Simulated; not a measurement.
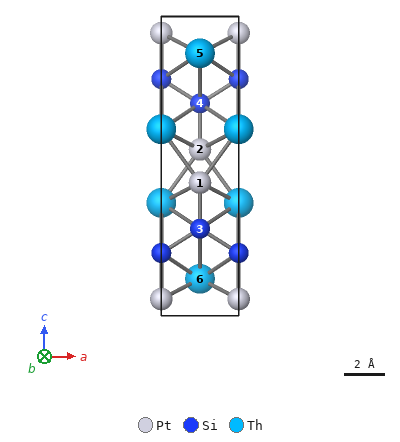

Fig. 1: The structure as given in the input (ball-and-stick view of the cell 2 times as large as that of the calculation, set on its symmetry axes, along the b axis; atoms are numbered from 1 in the order of the input).

## Geometry relaxation of ThPtSi (part 1 of 2)

The run: geometry relaxation of ThPtSi (Imma, 6 atoms in the cell). Method and program: DFT PBE, scalar-relativistic, plane waves, PAW, no spin polarisation.

The structure derives from a Materials Project entry. It belongs to a series of runs on one base structure; here: volume 21.491 Å³/atom. Figures and captions count atoms from 1; the log counts them from 0 in places.

**Input**
```yaml
crystal:
  lattice:
    - [-1.9698322097, 2.1492717121, 7.6143789848]
    - [1.9698322097, -2.1492717121, 7.6143789848]
    - [1.9698322097, 2.1492717121, -7.6143789848]
  atoms:
    - { symbol: Pt, position: [0.6945739723, 0.9445739723, 0.75] }
    - { symbol: Pt, position: [0.3054260277, 0.0554260277, 0.25] }
    - { symbol: Si, position: [0.5406926133, 0.7906926133, 0.75] }
    - { symbol: Si, position: [0.4593073867, 0.2093073867, 0.25] }
    - { symbol: Th, position: [0.1269641005, 0.3769641005, 0.75] }
    - { symbol: Th, position: [0.8730358995, 0.6230358995, 0.25] }
basis:
  ecutwfc: 420
  ecutrho_ratio: 4
kpoints:
  mp_grid: { grid: [6, 6, 6] }
hamiltonian:
  xc: pbe
scf:
  occupations: { method: gaussian, width: 0.05 }
output:
  forces: true
  stress: true
  eigenvalues: true
relax:
  f_tol: 0.04
  max_steps: 40
  cell: { stress_tol: 0.4, fix: [volume] }
```

Launched with:
```bash
dft run input.yaml --threads 8 --pin off --max-ram 12288MiB --backend cpu --events-out ev --progress --plain --runs-dir out
```

**Output**
```
basis.fft_grid_basis auto: the FFT boxes are laid along the combinations [[1, 0, 1], [0, 1, 1], [0, 0, 1]] of the cell's own vectors, 4.299, 3.940 and 8.153 Å long. The dense box has 30×27×60 points. Along the cell's own vectors, as sized, it would have 60×60×60, 4.44 times as many. Of the 8 symmetry operations that the crystal satisfies within crystal.symmetry.tolerance (time reversal apart; of a slab, those that keep its plane) the dense box along the cell's own vectors carries 8, and the one as laid loses 6 of those. basis.fft_grid_basis: typed keeps the cell's own vectors: state it where this run's energies or levels are differenced outside the engine with another run's, or held beside a run that keeps those vectors.
Engine: dft, aarch64-unknown-linux-gnu
Pseudopotentials: kind: paw
Pseudopotential: Pt, paw, valence charge 18, recommended cutoff 420 eV (normal), Pt.paw
Pseudopotential: Si, paw, valence charge 4, recommended cutoff 420 eV (normal), Si.paw
Pseudopotential: Th, paw, valence charge 12, recommended cutoff 420 eV (normal), Th.paw
Functional definition: PBE
  parameter kappa = 0.804
  parameter beta = 0.06672455060314922
  exchange = pbe_x(kappa = kappa, mu = beta*pi^2/3)
  correlation = pbe_c(beta = beta)
Crystal: 6 atoms, lattice volume = 128.948 Å³
Basis set: ecut = 420 eV, 2537 PW (Γ), FFT grids on a1+a3, a2+a3, a3, exchange–correlation on 60×54×120 points (8 copies of the dense FFT grid, shifted against one another)
Bands: 41, of which v1, the nominal top of the filled ones, is band 34 counted from 1 (33 counted from 0)
Symmetry: 8 space group operations
Space group: Imma (ITA 74), of the structure as read, at distance tolerance 5.1e-5 Å
k-points: 46 of 216
Non-local potential: Pt, projectors of the file, l = 0: 3, l = 1: 2, l = 2: 2, l = 3: 1
Non-local potential: Si, projectors of the file, l = 0: 2, l = 1: 2, l = 2: 2
Non-local potential: Th, projectors of the file, l = 0: 3, l = 1: 2, l = 2: 2, l = 3: 3
PAW form: soft (Blöchl's): semilocal exchange-correlation on the pseudo side does not see the compensation charge
PAW one-centre angular grid: Pt, 590 points (default); XC on 64 Gauss nodes
PAW one-centre angular grid: Si, 110 points (default); XC on 64 Gauss nodes
PAW one-centre angular grid: Th, 590 points (default); XC on 64 Gauss nodes
Initial density: superposition of atomic densities (neutral atoms: chi_scale 0, normalization atom), corrected by the library's trained network
Initial wavefunctions: pseudopotential atomic-orbital guess
Functional: x = pbe(κ = 0.804, μ = 0.2195149727645171), c = pbe(β = 0.06672455060314922)
SCF iter   1: F=—  HF=-52790.997246 eV  |F-HF|=—  |Δ(HF+E_count)|=         —  Δρ=4.42e-3  dr2=3.41e-2  ethr=1.77e-3  ⟨swp⟩=7.2  Hψ=7869  notcnv=0
preconditioner: auto → Kerker (q_TF=auto, 2.452 Å⁻¹)  [metal: Δε(μ)=0.024 eV  Ē_g=8.663 eV  σ=0.050 eV  W_gap=0.26  n_scr=32 (ndim 8)  ℏωp=22.7 eV  f_vac=0.000  D(μ)=3.12/eV (n_scr^D=20)]
SCF iter   2: F=—  HF=-52790.996628 eV  |F-HF|=—  |Δ(HF+E_count)|=   6.18e-4  Δρ=2.56e-3  dr2=1.07e-2  ethr=5.01e-5  ⟨swp⟩=2.0  Hψ=2394  notcnv=0  defer=3
SCF iter   3: F=—  HF=-52790.995904 eV  |F-HF|=—  |Δ(HF+E_count)|=   7.23e-4  Δρ=1.02e-3  dr2=2.61e-3  ethr=1.57e-5  ⟨swp⟩=2.1  Hψ=2697  notcnv=0  defer=3
SCF iter   4: F=—  HF=-52790.995579 eV  |F-HF|=—  |Δ(HF+E_count)|=   3.26e-4  Δρ=2.52e-4  dr2=1.00e-4  ethr=3.83e-6  ⟨swp⟩=2.0  Hψ=2426  notcnv=0  defer=3
SCF iter   5: F=—  HF=-52790.995570 eV  |F-HF|=—  |Δ(HF+E_count)|=   8.31e-6  Δρ=8.79e-5  dr2=2.09e-5  ethr=1.47e-7  ⟨swp⟩=2.0  Hψ=2505  notcnv=0  defer=3
SCF iter   6: F=—  HF=-52790.995586 eV  |F-HF|=—  |Δ(HF+E_count)|=   1.60e-5  Δρ=2.54e-5  dr2=2.05e-6  ethr=3.07e-8  ⟨swp⟩=2.3  Hψ=2623  notcnv=0  defer=31
SCF iter   7: F=-52790.995586 eV  HF=-52790.995586 eV  |F-HF|=1.19e-8  |Δ(HF+E_count)|=   2.15e-7  Δρ=3.06e-6  dr2=2.28e-8  ethr=1.47e-10  ⟨swp⟩=12.2  Hψ=9356  notcnv=0
SCF 1 converged in 7 iterations: F = -52790.995586 eV  dr2 = 2.28e-8
  greatest PAW one-centre occupation: 1.000 electrons in one spin orbital (limit 2), on the Pt atom at site 1 (counted from 0), in its partial waves of l = 0
relax step   1: F+E_penalty+E_count = -52790.99558624 eV  Δ(F+E_penalty+E_count) = +0.000e0 eV  max|allowed force component| = 1.862e-1 eV/Å  Δτ_max = 0.0000 Å  P = +0.495 GPa  Ω = 128.948 Å³  fix = [volume]  reactions: volume +0.495 GPa  (7 SCF iters, dr2 threshold 1.00e-7 eV, accepted)
Basis set: ecut = 420 eV, 2541 PW (Γ), FFT grids on a1+a3, a2+a3, a3, exchange–correlation on 60×54×120 points (8 copies of the dense FFT grid, shifted against one another)
Initial density: handed on by an earlier stage of this run
Initial wavefunctions: those handed on with the density
iter 1 solved again at ethr=7.27e-4 eV; its pass at ethr=3.10e-3 eV (dr2=4.95e-1 eV) is discarded
SCF iter   1: F=—  HF=-52791.048173 eV  |F-HF|=—  |Δ(HF+E_count)|=         —  Δρ=6.48e-3  dr2=5.03e-1  ethr=7.27e-4  ⟨swp⟩=1.0  Hψ=10338  notcnv=0
preconditioner: auto → Kerker (q_TF=auto, 2.452 Å⁻¹)  [metal: Δε(μ)=0.006 eV  Ē_g=8.615 eV  σ=0.050 eV  W_gap=0.07  n_scr=32 (ndim 8)  ℏωp=22.7 eV  f_vac=0.000  D(μ)=6.41/eV (n_scr^D=52)]
SCF iter   2: F=—  HF=-52791.010634 eV  |F-HF|=—  |Δ(HF+E_count)|=   3.75e-2  Δρ=3.41e-3  dr2=1.41e-1  ethr=7.27e-4  ⟨swp⟩=1.2  Hψ=1893  notcnv=0
SCF iter   3: F=—  HF=-52790.995764 eV  |F-HF|=—  |Δ(HF+E_count)|=   1.49e-2  Δρ=1.47e-3  dr2=7.47e-3  ethr=2.07e-4  ⟨swp⟩=3.4  Hψ=2621  notcnv=0  defer=1
SCF iter   4: F=—  HF=-52790.995160 eV  |F-HF|=—  |Δ(HF+E_count)|=   6.04e-4  Δρ=4.86e-4  dr2=3.53e-4  ethr=1.10e-5  ⟨swp⟩=2.0  Hψ=2546  notcnv=0
SCF iter   5: F=—  HF=-52790.995109 eV  |F-HF|=—  |Δ(HF+E_count)|=   5.13e-5  Δρ=1.13e-4  dr2=7.77e-5  ethr=5.19e-7  ⟨swp⟩=2.0  Hψ=2710  notcnv=0
SCF iter   6: F=—  HF=-52790.995101 eV  |F-HF|=—  |Δ(HF+E_count)|=   7.96e-6  Δρ=3.22e-5  dr2=2.22e-6  ethr=1.14e-7  ⟨swp⟩=2.1  Hψ=2093  notcnv=0
SCF iter   7: F=-52790.995101 eV  HF=-52790.995101 eV  |F-HF|=4.13e-8  |Δ(HF+E_count)|=   1.60e-7  Δρ=7.46e-6  dr2=1.20e-7  ethr=8.82e-10  ⟨swp⟩=10.8  Hψ=9254  notcnv=0
SCF 2 converged in 7 iterations: F = -52790.995101 eV  dr2 = 1.20e-7
relax step   2: F+E_penalty+E_count = -52790.99510096 eV  Δ(F+E_penalty+E_count) = +4.853e-4 eV  max|allowed force component| = 1.499e-1 eV/Å  Δτ_max = 0.0589 Å  P = -0.050 GPa  Ω = 128.948 Å³  energy of the carried Pulay correction = -4.871e-18 eV  fix = [volume]  (7 SCF iters, dr2 threshold 6.00e-7 eV, rejected (line search))
iter 1 solved again at ethr=1.18e-4 eV; its pass at ethr=3.10e-3 eV (dr2=8.05e-2 eV) is discarded
SCF iter   1: F=—  HF=-52791.012439 eV  |F-HF|=—  |Δ(HF+E_count)|=         —  Δρ=2.71e-3  dr2=8.19e-2  ethr=1.18e-4  ⟨swp⟩=1.2  Hψ=9481  notcnv=0
preconditioner: auto → Kerker (q_TF=auto, 2.452 Å⁻¹)  [metal: Δε(μ)=0.018 eV  Ē_g=8.656 eV  σ=0.050 eV  W_gap=0.21  n_scr=32 (ndim 8)  ℏωp=22.7 eV  f_vac=0.000  D(μ)=3.21/eV (n_scr^D=20)]
SCF iter   2: F=—  HF=-52791.006058 eV  |F-HF|=—  |Δ(HF+E_count)|=   6.38e-3  Δρ=1.64e-3  dr2=3.31e-2  ethr=1.18e-4  ⟨swp⟩=1.0  Hψ=1886  notcnv=0
SCF iter   3: F=—  HF=-52791.001569 eV  |F-HF|=—  |Δ(HF+E_count)|=   4.49e-3  Δρ=6.03e-4  dr2=1.21e-3  ethr=4.87e-5  ⟨swp⟩=3.0  Hψ=2987  notcnv=0
SCF iter   4: F=—  HF=-52791.001435 eV  |F-HF|=—  |Δ(HF+E_count)|=   1.33e-4  Δρ=2.65e-4  dr2=1.23e-4  ethr=1.78e-6  ⟨swp⟩=2.0  Hψ=2531  notcnv=0
SCF iter   5: F=—  HF=-52791.001412 eV  |F-HF|=—  |Δ(HF+E_count)|=   2.32e-5  Δρ=8.75e-5  dr2=4.12e-5  ethr=1.80e-7  ⟨swp⟩=2.0  Hψ=2704  notcnv=0
SCF iter   6: F=—  HF=-52791.001428 eV  |F-HF|=—  |Δ(HF+E_count)|=   1.57e-5  Δρ=1.57e-5  dr2=5.18e-7  ethr=6.05e-8  ⟨swp⟩=2.3  Hψ=2405  notcnv=0
SCF iter   7: F=—  HF=-52791.001433 eV  |F-HF|=—  |Δ(HF+E_count)|=   5.43e-6  Δρ=3.87e-6  dr2=2.40e-8  ethr=7.62e-10  ⟨swp⟩=2.1  Hψ=2893  notcnv=0
SCF iter   8: F=-52791.001433 eV  HF=-52791.001433 eV  |F-HF|=4.37e-11  |Δ(HF+E_count)|=   3.87e-9  Δρ=7.14e-7  dr2=5.85e-10  ethr=5.65e-12  ⟨swp⟩=10.2  Hψ=8880  notcnv=0
SCF 3 converged in 8 iterations: F = -52791.001433 eV  dr2 = 5.85e-10
relax step   3: F+E_penalty+E_count = -52791.00143325 eV  Δ(F+E_penalty+E_count) = -5.847e-3 eV  max|allowed force component| = 4.913e-2 eV/Å  Δτ_max = 0.0285 Å  P = +0.119 GPa  Ω = 128.948 Å³  energy of the carried Pulay correction = -4.871e-18 eV  fix = [volume]  reactions: volume +0.119 GPa  (8 SCF iters, accepted)
iter 1 solved again at ethr=3.86e-7 eV; its pass at ethr=3.10e-3 eV (dr2=2.63e-4 eV) is discarded
SCF iter   1: F=—  HF=-52791.001888 eV  |F-HF|=—  |Δ(HF+E_count)|=         —  Δρ=4.81e-4  dr2=2.75e-4  ethr=3.86e-7  ⟨swp⟩=3.0  Hψ=10819  notcnv=0
preconditioner: auto → Kerker (q_TF=auto, 2.452 Å⁻¹)  [metal: Δε(μ)=0.013 eV  Ē_g=8.652 eV  σ=0.050 eV  W_gap=0.14  n_scr=32 (ndim 8)  ℏωp=22.7 eV  f_vac=0.000  D(μ)=3.74/eV (n_scr^D=24)]
SCF iter   2: F=—  HF=-52791.001845 eV  |F-HF|=—  |Δ(HF+E_count)|=   4.32e-5  Δρ=2.66e-4  dr2=8.55e-5  ethr=3.86e-7  ⟨swp⟩=2.1  Hψ=2531  notcnv=0
SCF iter   3: F=—  HF=-52791.001831 eV  |F-HF|=—  |Δ(HF+E_count)|=   1.47e-5  Δρ=4.49e-5  dr2=4.13e-6  ethr=1.26e-7  ⟨swp⟩=2.0  Hψ=2718  notcnv=0
SCF iter   4: F=—  HF=-52791.001830 eV  |F-HF|=—  |Δ(HF+E_count)|=   6.42e-7  Δρ=1.63e-5  dr2=7.65e-7  ethr=6.08e-9  ⟨swp⟩=2.0  Hψ=2926  notcnv=0
SCF iter   5: F=-52791.001830 eV  HF=-52791.001830 eV  |F-HF|=5.42e-8  |Δ(HF+E_count)|=   1.35e-7  Δρ=4.86e-6  dr2=8.30e-8  ethr=2.22e-10  ⟨swp⟩=7.5  Hψ=7647  notcnv=0
SCF 4 converged in 5 iterations: F = -52791.001830 eV  dr2 = 8.30e-8
relax step   4: F+E_penalty+E_count = -52791.00182972 eV  Δ(F+E_penalty+E_count) = -3.965e-4 eV  max|allowed force component| = 1.747e-2 eV/Å  Δτ_max = 0.0045 Å  P = +0.125 GPa  Ω = 128.948 Å³  energy of the carried Pulay correction = +9.742e-18 eV  fix = [volume]  reactions: volume +0.125 GPa  (5 SCF iters, dr2 threshold 1.51e-7 eV, accepted)
Initial wavefunctions: pseudopotential atomic-orbital guess (no wavefunctions were taken with the density)
iter 1 solved again at ethr=8.31e-7 eV; its pass at ethr=3.10e-3 eV (dr2=5.65e-4 eV) is discarded
SCF iter   1: F=—  HF=-52791.001809 eV  |F-HF|=—  |Δ(HF+E_count)|=         —  Δρ=1.90e-5  dr2=9.83e-8  ethr=8.31e-7  ⟨swp⟩=3.2  Hψ=12267  notcnv=0
eigensolver tolerance schedule: the retry pair's looser diagonalisation over-reported the residual by 5749.30 of it (diagonalisation noise at an unbounded share of the residual, at the tolerance the schedule requests for it); recorded, not acted on — ethr = c·dr2/N_el stays at c = 1.0e-1
preconditioner: auto → Kerker (q_TF=auto, 2.452 Å⁻¹)  [metal: Δε(μ)=0.014 eV  Ē_g=8.653 eV  σ=0.050 eV  W_gap=0.15  n_scr=32 (ndim 8)  ℏωp=22.7 eV  f_vac=0.000  D(μ)=3.76/eV (n_scr^D=24)]
SCF iter   2: F=—  HF=-52791.001825 eV  |F-HF|=—  |Δ(HF+E_count)|=   1.58e-5  Δρ=9.84e-6  dr2=4.19e-8  ethr=1.45e-10  ⟨swp⟩=3.3  Hψ=4674  notcnv=0
SCF iter   3: F=—  HF=-52791.001826 eV  |F-HF|=—  |Δ(HF+E_count)|=   4.00e-7  Δρ=1.47e-6  dr2=6.71e-9  ethr=6.17e-11  ⟨swp⟩=2.3  Hψ=2665  notcnv=0
SCF iter   4: F=-52791.001826 eV  HF=-52791.001826 eV  |F-HF|=5.29e-9  |Δ(HF+E_count)|=   6.32e-9  Δρ=1.23e-6  dr2=6.42e-10  ethr=5.65e-12  ⟨swp⟩=8.9  Hψ=7202  notcnv=0
SCF 5 converged in 4 iterations: F = -52791.001826 eV  dr2 = 6.42e-10
relax step   5: F+E_penalty+E_count = -52791.00182569 eV  Δ(F+E_penalty+E_count) = +4.032e-6 eV  max|allowed force component| = 1.748e-2 eV/Å  Δτ_max = 0.0000 Å  P = +0.124 GPa  Ω = 128.948 Å³  fix = [volume]  reactions: volume +0.124 GPa  stress off target by 5.44e-2 GPa on what of the cell is left free  SCF on the basis re-selected at this cell (its energy is not comparable with the rows above)  (4 SCF iters)
```

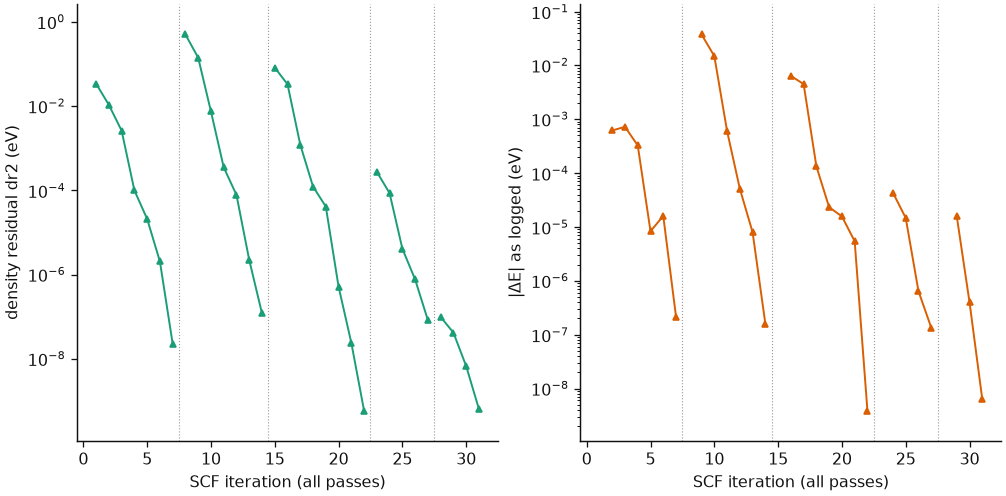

Fig. 2: Convergence of the self-consistent field: density residual dr2 and size of the energy change against the SCF iteration. The dotted lines part the SCF passes of the relaxation: geometry steps, rejected trials and re-solves on a re-selected basis. The 5 passes take 4 to 8 iterations each, 31 in all.

The PBE fixed-volume relaxation behind this (6 atoms in its input) needed 13 s on 8 threads of Arm Neoverse V1, with a peak memory of 0.75 GiB. The host was shared with other jobs. The program was a development build.
